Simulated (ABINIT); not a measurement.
# Electron bands of SiO₂

Stishovite (SiO₂) in the tetragonal space group P4₂/mnm, a = 4.177 Å and c = 2.665 Å. The plot shows bands computed with PBE in ABINIT (a plane-wave cutoff of 980 eV). Dots are the computed points. Zero is the top of the valence band.

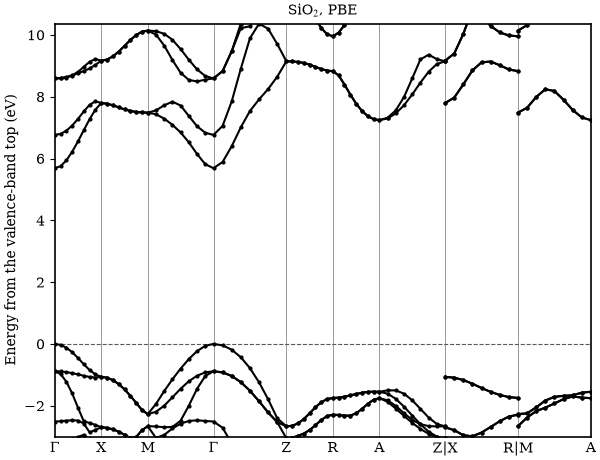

**Where on the path does the valence band peak?** At Γ.

**Where is the bottom of the conduction band?** At Γ.

**Is the gap on this path direct, and how large is it?** Direct, 5.69 eV.

Gaps from PBE tend to fall short of measured ones, often by a third or more.

Wall times in the study that this comes from, which may hold more runs than are used here (ABINIT, PBE, SiO2, 6 atoms, cutoff 36 Ha), all on 8 MPI ranks of Arm Neoverse V2, shared host:

| run | k-mesh | wall time |
| --- | --- | --- |
| SCF | 6×6×8 | 19 s |
| bands | – | 14 s |

Each time is that of one step. Some steps read the files of earlier runs, which need not all be listed here.
